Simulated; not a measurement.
# Mg_i in MgH₂ by PBEsol and r²SCAN

A Mg interstitial, placed in a void with 4 neighbours (Mg_i) in MgH₂ (P4₂/mnm), in a supercell of 72 atoms, run with PBEsol and with r²SCAN, both on PBEsol geometries, the first with 2 × 2 × 2 k-points, the second with 1 × 1 × 1 k-points. Chemical potentials are those of the pure elements in each functional. For Mg this is the Mg-rich limit, where the defect costs the least; other conditions shift all charge states alike. Each panel has its own valence edge at zero. The table lists the levels that lie inside the gap in both.

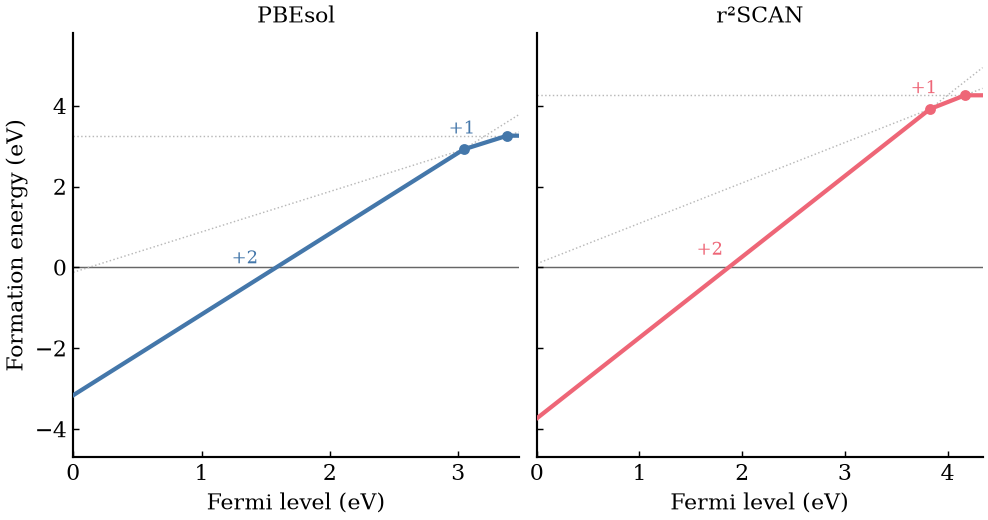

| level above the valence edge (eV) | PBEsol | r²SCAN |
| --- | --- | --- |
| ε(+2/+1) | 3.04 | 3.83 |
| ε(+1/0) | 3.38 | 4.17 |
| gap | 3.47 | 4.34 |

The gap opens from 3.47 eV in PBEsol to 4.34 eV in r²SCAN. Through the gap the lowest state goes +2 → +1 → 0 in both. Of the levels inside both gaps, counted from each one's valence edge, ε(+1/0) moves the most, up by 0.79 eV. Under these conditions the neutral defect costs 3.26 eV in PBEsol and 4.26 eV in r²SCAN. The k-points differ too, so differences of a tenth of an eV needn't come from the functional. Charge states from +2 to −1 were run. Charges whose carriers would sit in a band of the host aren't drawn. Only this site was run; in some charge states another one may be lower. Levels within about 0.2 eV of a band edge can't be told from shallow ones in a cell of 72 atoms. Where a line runs below zero the crystal would take up the defect until the Fermi level has moved. Dotted lines continue the other charge states.

Values given without a source come from calculations.

Measured cost of this study's runs, whether or not they are used above, all on 4 threads of Intel Xeon 6975P-C (Granite Rapids), shared host:

| run | level | formula | atoms | charge | k-mesh | cutoff | runs | wall time |
| --- | --- | --- | --- | --- | --- | --- | --- | --- |
| relaxation of atoms | PBEsol, spin-polarised | Mg25H48 | 73 | -1 to +1 | 1×1×1 | 420 eV | 3 | 30 to 68 s each |
| relaxation of atoms | PBEsol | Mg25H48 | 73 | 0 to +2 | 1×1×1 | 420 eV | 2 | 19 to 23 s each |
| relaxation of atoms | PBEsol | MgH2 | 18 | 0 | 2×2×1 | 420 eV | 1 | 0.76 s |
| SCF and bands | PBEsol | MgH2 | 6 | 0 | 6×6×9 | 420 eV | 2 | 1.7 s each |
| SCF and fields at the nuclei, from a saved state | PBEsol, spin-polarised | Mg25H48 | 73 | -1 to +1 | 2×2×2 | 420 eV | 3 | 38 to 51 s each |
| SCF, from a saved state | PBEsol | Mg25H48 | 73 | 0 to +2 | 2×2×2 | 420 eV | 5 | 13 to 21 s each |
| SCF | PBEsol | MgH2 | 18 | 0 | 4×4×2 | 420 eV | 1 | 0.56 s |
| place-levels (post-processing) | PBEsol | Mg25H48 | 73 | 0 | – | – | 1 | 0.43 s |
| SCF | r2SCAN, spin-polarised | Mg25H48 | 73 | -1 to +1 | 1×1×1 | 500 eV | 3 | 19 to 23 s each |
| SCF | r2SCAN | Mg25H48 | 73 | 0 to +2 | 1×1×1 | 500 eV | 2 | 6.2 to 6.7 s each |
| SCF and bands | r2SCAN | MgH2 | 6 | 0 | 2×2×3 | 500 eV | 1 | 4.3 s |
| place-levels (post-processing) | r2SCAN | Mg25H48 | 73 | 0 | – | – | 1 | 0.22 s |

Each time is that of one step. Some steps read the files of earlier runs, which need not all be listed here.
